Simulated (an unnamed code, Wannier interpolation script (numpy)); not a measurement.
# Fe: Hall response under strain

How sensitive is the Hall response of Fe to the lattice?

Program: the unnamed code. Level of theory: PBEsol, plane waves, spinors with spin–orbit coupling; Wannier interpolation. Results are calculated unless marked as measured.

### 1. The starting structure

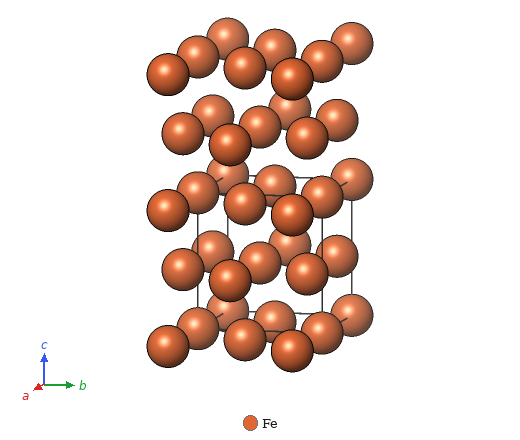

Start, viewed slightly off an axis; iron orange. 2×1×2 cells are drawn. This picture shows the conventional cell, with its axes. Some periodic images of atoms are drawn too.

The cell is taken from the Materials Project. This is not the structure that the element takes at ambient conditions.

### 2. Self-consistent run, the unnamed code

Without spin–orbit coupling the anomalous Hall conductivity of a collinear magnet vanishes, so the run uses two-component states. It also sets the energy scale for the windows of the Wannier step. With the coupling on, the direction of the moments lowers the symmetry and decides which components may be finite. A path through the zone is solved too, as a test for the model.

Starting order: parallel moments, majority spin along (0.00, 0.00, 1.00).

Input file input.yaml:

```yaml
crystal:
  lattice:
    - [1.7000753688, -1.7262356591, 0.0]
    - [1.7000753688, 1.7262356591, 0.0]
    - [0.0, 0.0, 3.7097032485]
  atoms:
    - { symbol: Fe, position: [0.5, 0.5, 0.5], spin: 2.8, spin_axis: [0.0, 0.0, 1.0] }
    - { symbol: Fe, position: [0.0, 0.0, 0.0], spin: 2.8, spin_axis: [0.0, 0.0, 1.0] }
kpoints:
  mp_grid: { grid: [9, 9, 6] }
  band_path:
    path:
      - [0.0, 0.0, 0.0]
      - [-0.5, 0.5, 0.0]
      - [-0.2824614287, 0.7175385713, 0.0]
      - [0.2824614287, 0.2824614287, 1.0]
      - [0.0, 0.0, 1.0]
      - [-0.2912211874, 0.2912211874, 1.0]
    npoints: 15
scf:
  occupations: { method: fermi_dirac, width: 0.05 }
  n_extra_bands: 22
  max_iter: 120
hamiltonian:
  xc: pbesol
  pseudopotentials: { kind: nc_fr }
magnetization:
  noncollinear: true
  spin_orbit: true
basis:
  ecutwfc: 980.0
output:
  write_bands: true
  eigenvalues: true
checkpoint:
  write: ck
```

Started as:

```bash
$ dft run input.yaml --threads 2 --pin off --max-ram 5120MiB --backend cpu --events-out ev --progress --plain --runs-dir out
```

Numbers of over 12 decimals in the logs are rounded to 6 here.

The program printed:

```text
Warning: basis.ecutwfc = 980 eV is below the records' recommended 1224.512381 eV, and the density's cutoff is lower with it unless basis.ecutrho_ratio is high enough to keep the records' density cutoff: compare with a run at a higher cutoff
scf.n_extra_bands = 22 over 32 filled bands (N_el = 32.0): the run solves 54 bands
Engine: dft, aarch64-unknown-linux-gnu
Pseudopotentials: kind: nc_fr
[...]
k-point 0: bands = [... 28 lower, 19.0746, 19.4530, 19.4685, 19.5736, 19.6268, 20.5313, 20.9323, 21.2087, ... 18 higher]
  k-point 1: bands = [... 28 lower, 19.0235, 19.2557, 19.3641, 19.6166, 19.7127, 19.7635, 20.3392, 20.3671, ... 18 higher]
  k-point 2: bands = [... 28 lower, 18.5735, 18.7707, 18.8626, 18.9064, 19.3378, 19.8351, 20.0163, 20.1399, ... 18 higher]
  k-point 99: bands = [... 28 lower, 18.2197, 18.2197, 19.8108, 19.8108, 20.6537, 20.6537, 22.0918, 22.0918, ... 18 higher]
[key lines of the parts left out:]
SCF converged after 14 iterations
Magnetization: |M| = 4.6314 μB,  M = (-0.0000, +0.0000, +4.6314) μB
Free energy (F): -6813.183684 eV
Fermi energy:    19.470360 eV
```

Wall time 85 s (2 threads of Arm Neoverse V2, shared host); peak memory 0.67 GiB.

Read from the output:

* Fermi energy: 19.47 eV
* magnetization: 4.631 μB

The run ends ferromagnetic, in the typed pattern.

The cutoff lies under the one recommended for these potentials, to save time; total energies need not be converged at it.

### 3. Overlaps and projections

Hall sums need up to millions of k-points, far too many to solve directly. Wannier functions carry the Hamiltonian from a coarse mesh to any point. States in the frozen window are kept exactly on the mesh, and the wide outer window gives the s and p orbitals states to project on.

Trial orbitals: Fe 4s, Fe 4p and Fe 3d (36 spinor functions). The windows are counted from the Fermi energy of the run before: outer to 48.0 eV above it, frozen to 3.0 eV.

input.yaml, the sections that differ from step 2:

```yaml
kpoints:
  mp_grid: { grid: [9, 9, 6] }
checkpoint:
  read: ck
  post_process_only: true
output:
  wannier:
    kmesh: [6, 6, 4]
    projections:
      - { species: Fe, l: s, shell: 4 }
      - { species: Fe, l: p, shell: 4 }
      - { species: Fe, l: d, shell: 3 }
    seedname: w
    disentanglement:
      window: [10.41, 67.47]
      frozen_window: [10.41, 22.47]
      conv_tol: 1.0e-07
      mix: 1.0
    minimise: true
    conv_tol: 1.0e-05
    max_iter: 1500
    write_tb: true
    ahc: { kmesh: [18, 18, 12], sigma_tolerance_s_per_cm: 50.0 }
# crystal, scf, hamiltonian, magnetization, basis: as in step 2
```

The program printed:

```text
[...]
Fe: the file doesn't list 4p, so it is added from the neutral free atom
[...]
Crystal: 2 atoms, lattice volume = 21.774 Å³
Basis set: ecut = 980 eV, 1515 PW (Γ)
Bands: 54, of which v1, the nominal top of the filled ones, is band 32 counted from 1 (31 counted from 0)
Symmetry: 8 space group operations + 8 with time reversal
[...]
k-points: 100 of 486 (time reversal used)
[...]
WARN: <dir> 2254 periodic images of 2254 elements of H(R) lie 4.88e-4 to 1.95e-3 Å beyond their element's nearest image, near the 9.77e-4 Å window within which an element is shared among its images; whether they share it moves the interpolated H(k) by 4.8e-2 eV (Frobenius norm, root mean square over the Brillouin zone); at the model's own mesh points H(k) does not change
[key lines of the parts left out:]
Magnetization: |M| = 4.6314 μB,  M = (-0.0000, -0.0000, +4.6314) μB
Free energy (F): -6813.183684 eV
Fermi energy:    19.470360 eV
```

Run time: 12 min. Hardware: 2 threads; peak memory 1.7 GiB; 24 min of CPU time.

Read from the output:

| Property | Result |
| --- | --- |
| gauge-invariant spread | 21.24 Å² |
| total spread | 27.17 Å² |
| line searches of the spread | 72 |
| subspace iterations | 50 |
| mean miss of frozen states between mesh points | 0.004556 eV |

The run warns that some states missed the solver's threshold; the test on the path below shows whether that reached the model.

### 4. Interpolation on dense meshes

Now the model is summed over the zone. Several meshes show the convergence; the finer ones use the symmetry of the state to skip equivalent points.

A script picks the subspace from the projections, lowers the spread by a short descent, and takes spin and orbital operators from the orthonormalised projections. Pairs of states closer than 0.02 eV are damped in the spin and orbital sums (the key broadening serves the optics alone). Meshes are rounded to multiples of the Wannier mesh, and the results are averaged over the point group, which imposes its zeros and equalities. The tops of the windows are set anew from the energies on the Wannier mesh. Vectors are given as (σ_yz, σ_zx, σ_xy). The axis is that of the majority spin, which the programs print as a positive magnetization (up less down electrons); the magnetic moment of electrons points against their spin, so papers that count along it give the other sign.

Input file berry.in:

```
seed = w
model = projections
fermi_energy = 19.47036
temperature = 300
threads = 2
electrons = 16
moments = -0.000 0.000 2.300  0.000 0.000 2.301
meshes = 12 12 8  30 30 20  42 42 28
reduce_mesh = true
outer_window = 10.41 67.07
frozen_window = 10.41 22.47
subspace_iterations = 15
spread_steps = 150
start = atomic
broadening = 0.1
plane = -0.5 -0.0 -0.5  1 0 0  0 0 1
plane_points = 61
node_window = 0.2
node_mesh = 14
tight_binding_limit = true
bands_file = bands.tsv
path = 0 0 0  -0.5 0.5 0  -0.28246143 0.71753857 0  0.28246143 0.28246143 1  0 0 1  -0.29122119 0.29122119 1
check_window = 1.5
```

Started as:

```bash
$ python berry.py berry.in
```

The program printed:

```text
Wannier interpolation of Berry-phase quantities

 bands 86, functions 36, k-points 144 (6 6 4), neighbours 8
 states in the outer window: 52 to 69; frozen: 20 to 24
 subspace: Omega_I = 21.4343 A^2 after 15 iterations; least singular value of the projections 6.04e-02; spread descent 19 steps; share on the trial orbitals 0.9907
 total spread 34.9535 A^2
   n      centre (A)                     spread (A^2)
   1    1.7001    0.0000    1.8549     1.3959
   2    1.7001    0.0000    1.8549     1.4285
   3    0.0000    0.0000    0.0000     1.3959
   4    0.0000    0.0000    0.0000     1.4285
   5    1.7001    0.0000    1.8549     1.6123
   6    1.7001    0.0000    1.8549     1.6752
[...]
sums are averaged over 8 operations of the point group (4 with time reversal)
 Fermi level of the model for 16 electrons at 300 K: 19.4653 eV (-5 meV from the typed one)

 bands on the path within 1.5 eV of the Fermi level: miss against the run's own, r.m.s. 14.4 meV, largest 136 meV (1303 levels)
 model ready after 14 s

 anomalous Hall conductivity at the Fermi level (S/cm)
   mesh            T = 0: yz          zx          xy    |  T: yz          zx          xy       seconds   points summed
   12   12    8          0.0         0.0     -1017.2  |         0.0         0.0     -1265.2       1.7      1152
   30   30   20          0.0         0.0     -1249.9  |         0.0         0.0     -1433.4       5.2      3888
   42   42   28          0.0         0.0     -1393.9  |         0.0         0.0     -1431.7      11.9      9216
 mesh 12 12 8: spin Hall z:xy x:yz y:zx    -253.4    1766.0     800.3; orbital    1705.1    1111.6    2065.0; Nernst   0.000   0.000  -4.088
 mesh 30 30 20: spin Hall z:xy x:yz y:zx    -299.7    1790.6     368.3; orbital    1616.4     978.1    1974.1; Nernst   0.000   0.000  -2.700
 mesh 42 42 28: spin Hall z:xy x:yz y:zx    -274.7    1877.8     487.6; orbital    1615.8     815.0    1875.5; Nernst   0.000   0.000  -3.185
 without the off-diagonal position elements, mesh 30 30 20, at T:         0.0         0.0     -1428.8
 largest part removed by the averaging on the shifted mesh 12 12 8 (noise of model and mesh): ahc 13, shc 809, ohc 352

 at the Fermi level, T = 300 K: states below 15.999, density of states 2.231 /eV a cell
 anomalous Nernst conductivity yz zx xy (A/(m K)):     0.000     0.000    -3.185
 plasma energies xx yy zz (eV):    6.025    6.059    6.046
 spin moment of the model (muB):    0.000    0.000    4.626
 orbital moment about the atoms (muB):   0.0000   0.0000   0.1255
 spin Hall conductivity ((hbar/e) S/cm); rows current, columns field
   x         0.0        0.0        0.0
             0.0        0.0     1877.8
             0.0     -523.6        0.0
   y         0.0        0.0    -1423.9
             0.0        0.0        0.0
           487.6        0.0        0.0
   z         0.0     -274.7        0.0
           277.0        0.0        0.0
             0.0        0.0        0.0
 orbital (atom-centred) Hall conductivity ((hbar/e) S/cm); rows current, columns field
   x         0.0        0.0        0.0
             0.0        0.0      815.0
             0.0    -1804.6        0.0
   y         0.0        0.0     -891.6
             0.0        0.0        0.0
          1875.5        0.0        0.0
   z         0.0     1615.8        0.0
         -1753.0        0.0        0.0
             0.0        0.0        0.0
[...]
curvature map on 61 x 61 points: largest |Omega| x y z (A^2)       49.8       48.6      258.3

 touching points of neighbouring bands within 0.2 eV: 40 found (5 s; the search isn't exhaustive)
    k (fractional)              lower band  E-EF (eV)  Chern number
  -0.3191   0.4894  -0.5000       15      -0.025 line or unresolved
   0.4894  -0.3191  -0.5000       15      -0.025 line or unresolved
  -0.4895   0.3167  -0.5000       15      -0.030 line or unresolved
   0.3167  -0.4895  -0.5000       15      -0.030 line or unresolved
   0.0137  -0.4883  -0.4203       15      -0.137 line or unresolved
  -0.4883   0.0137  -0.4203       15      -0.137 line or unresolved
  -0.4178   0.3772  -0.2768       15       0.050 line or unresolved
   0.3772  -0.4178  -0.2768       15       0.050 line or unresolved
   0.0049  -0.4880   0.4585       15      -0.008 line or unresolved
  -0.4880   0.0049   0.4585       15      -0.008 line or unresolved
  -0.4855  -0.0010  -0.4916       16       0.039 line or unresolved
  -0.0010  -0.4855  -0.4916       16       0.039 line or unresolved
  -0.4287  -0.3469  -0.0545       13      -0.192 line or unresolved
  -0.3469  -0.4287  -0.0545       13      -0.192 line or unresolved
   0.3675   0.2260   0.0000       16       0.022 line or unresolved
   0.2260   0.3675   0.0000       16       0.022 line or unresolved
   0.3692  -0.4919   0.1749       13       0.100 line or unresolved
  -0.4919   0.3692   0.1749       13       0.100 line or unresolved
   0.4758  -0.0136   0.5000       15      -0.009 line or unresolved
  -0.0136   0.4758  -0.5000       15      -0.009 line or unresolved
   0.0871   0.0655  -0.0527       15      -0.028 line or unresolved
  -0.1353  -0.1998   0.0863       16      -0.117 line or unresolved
  -0.1998  -0.1353   0.0863       16      -0.117 line or unresolved
   0.3736  -0.4944  -0.1867       13       0.124 line or unresolved
  -0.4944   0.3736  -0.1867       13       0.124 line or unresolved
  -0.1333  -0.0624   0.0042       17       0.197 line or unresolved
  -0.0624  -0.1333   0.0042       17       0.197 line or unresolved
   0.4238   0.4512  -0.2879       13       0.035 line or unresolved
   0.0768   0.0779   0.1630       17       0.184 line or unresolved
   0.0910  -0.1319   0.1541       16      -0.108 line or unresolved
  -0.1319   0.0910   0.1541       16      -0.108 line or unresolved
   0.0098  -0.0506   0.0828       15       0.013 line or unresolved
  -0.0506   0.0098   0.0828       15       0.013 line or unresolved
   0.4424   0.4388   0.2920       13       0.023 line or unresolved
  -0.2047   0.1504   0.0906       16      -0.044 line or unresolved
   0.1504  -0.2047   0.0906       16      -0.044 line or unresolved
   0.1474   0.0184   0.1509       16      -0.105 line or unresolved
   0.0184   0.1474   0.1509       16      -0.105 line or unresolved
   0.0840  -0.1319   0.0000       16       0.048 line or unresolved
  -0.1319   0.0840   0.0000       16       0.048 line or unresolved

 done after 48 s
```

It took 48 s on 2 threads; peak memory 0.69 GiB; 72 s of CPU time.

The model follows the run's bands within 1.5 eV of the Fermi energy to 14 meV r.m.s. and 136 meV at worst, inside the 50 and 400 meV that were set as limits.

On the meshes from coarse to fine the Hall conductivity along the spin axis at 300 K reads -1265, -1433 and -1432 S/cm. The last step changes it by under 1 %.

On the meshes from coarse to fine the spin Hall component z:xy at 300 K reads -253, -300 and -275 (hbar/e) S/cm. The last step changes it by about 9 %.

T = 300 K, mesh [42, 42, 28]. Table of anomalous Hall conductivity, xy by shift of the Fermi energy, zero at the neutral filling:

```
shift of the Fermi energy (eV)  anomalous Hall conductivity, xy (S/cm)
                          -1.4                                    -170
                          -1.2                                     119
                          -1.0                                    -613
                          -0.8                                    -513
                          -0.6                                   -1448
                          -0.4                                   -1009
                          -0.2                                   -1458
                           0.0                                   -1432
                           0.2                                    -945
                           0.4                                    -715
                           0.6                                    -491
                           0.8                                    -524
                           1.0                                    -245
                           1.2                                    -161
                           1.4                                    -399
```

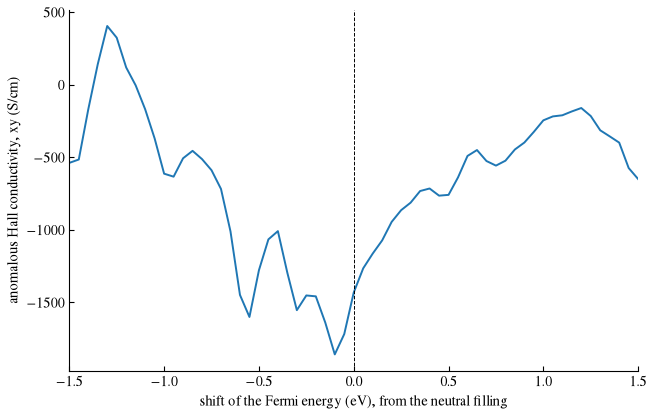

Anomalous Hall conductivity, xy against shift of the Fermi energy.

T = 300 K, mesh [42, 42, 28]. Spin Hall conductivity, z:xy against shift of the Fermi energy, zero at the neutral filling:

```
shift of the Fermi energy (eV)  spin Hall conductivity, z:xy ((hbar/e) S/cm)
                          -1.4                                          -384
                          -1.2                                          -256
                          -1.0                                          21.4
                          -0.8                                           103
                          -0.6                                           374
                          -0.4                                           444
                          -0.2                                           289
                           0.0                                          -275
                           0.2                                          -308
                           0.4                                          -199
                           0.6                                          -121
                           0.8                                          -121
                           1.0                                         -64.4
                           1.2                                         -57.3
                           1.4                                          -147
```

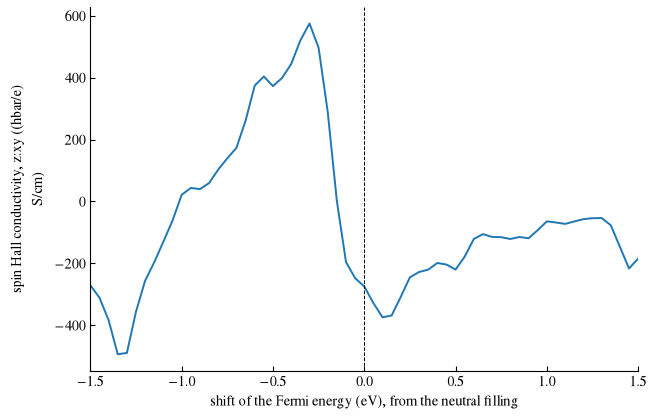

Spin Hall conductivity, z:xy against shift of the Fermi energy.

### 5. The state with spin–orbit coupling, the unnamed code

The cell is changed (axial strain +0.040, counted from the unstrained cell), and the chain is run anew.

Starting order: parallel moments, majority spin along (0.00, 0.00, 1.00).

The cell differs from the one that the last finished run ended in (a 2.423 → 2.376 Å, b 2.423 → 2.376 Å, c 3.710 → 3.858 Å).

input.yaml, the sections that differ from step 3:

```yaml
crystal:
  lattice:
    - [1.66706105, -1.69271333, 0.0]
    - [1.66706105, 1.69271333, 0.0]
    - [0.0, 0.0, 3.85809138]
  atoms:
    - { symbol: Fe, position: [0.5, 0.5, 0.5], spin: 2.8, spin_axis: [0.0, 0.0, 1.0] }
    - { symbol: Fe, position: [0.0, 0.0, 0.0], spin: 2.8, spin_axis: [0.0, 0.0, 1.0] }
kpoints:
  mp_grid: { grid: [9, 9, 6] }
  band_path:
    path:
      - [0.0, 0.0, 0.0]
      - [-0.5, 0.5, 0.0]
      - [-0.3057742711, 0.6942257289, 0.0]
      - [0.3057742711, 0.3057742711, 1.0]
      - [0.0, 0.0, 1.0]
      - [-0.3152570149, 0.3152570149, 1.0]
    npoints: 15
output:
  write_bands: true
  eigenvalues: true
checkpoint:
  write: ck
# scf, hamiltonian, magnetization, basis: as in step 3
```

Started as:

```bash
$ dft run input.yaml --threads 2 --pin off --max-ram 5120MiB --backend cpu --events-out ev --progress --plain --runs-dir out
```

The program printed:

```text
[...]
Crystal: 2 atoms, lattice volume = 21.774 Å³
Basis set: ecut = 980 eV, 1503 PW (Γ)
Bands: 54, of which v1, the nominal top of the filled ones, is band 32 counted from 1 (31 counted from 0)
Symmetry: 8 space group operations + 8 with time reversal
[...]
k-points: 100 of 486 (time reversal used)
[...]
k-point 0: bands = [... 28 lower, 19.1042, 19.3966, 19.4955, 19.7178, 19.8507, 20.1276, 20.1502, 20.4002, ... 18 higher]
  k-point 1: bands = [... 28 lower, 19.0585, 19.0847, 19.2223, 19.3131, 19.7150, 19.8524, 19.9521, 19.9785, ... 18 higher]
  k-point 2: bands = [... 28 lower, 18.7226, 18.7696, 18.8709, 18.9422, 18.9732, 19.4857, 20.2342, 20.3410, ... 18 higher]
  k-point 99: bands = [... 28 lower, 18.3047, 18.3047, 19.9849, 19.9849, 20.6246, 20.6246, 22.2076, 22.2076, ... 18 higher]
[key lines of the parts left out:]
SCF converged after 13 iterations
Magnetization: |M| = 4.6254 μB,  M = (+0.0000, +0.0000, +4.6254) μB
Free energy (F): -6813.229116 eV
Fermi energy:    19.459634 eV
```

Wall time 85 s (2 threads); peak memory 0.68 GiB; 2.8 min of CPU time.

Read from the output:

- Fermi energy: 19.46 eV
- magnetization: 4.625 μB

The run ends ferromagnetic, in the typed pattern.

(Part 1 of 2 ends here.)

[Logs and program files are shortened in this print: banners, set-up blocks, solver, clock and traceback lines can be left out without a mark of their own.]

[Logs are printed without paths, hosts, clocks, repeated set-up lines and the standing remarks that a program may print on its own settings, such as how far it seeks lower states.]

[Hosts, paths, dates, database ids (printed as entryN), source tags and the programs' standing remarks are cut or masked in the printed files.]

[Where a cell is said to come from a database of computed structures, the database is the Materials Project.]

[Lattice constants of own cells that a recipe calls measured were typed without a cited source.]
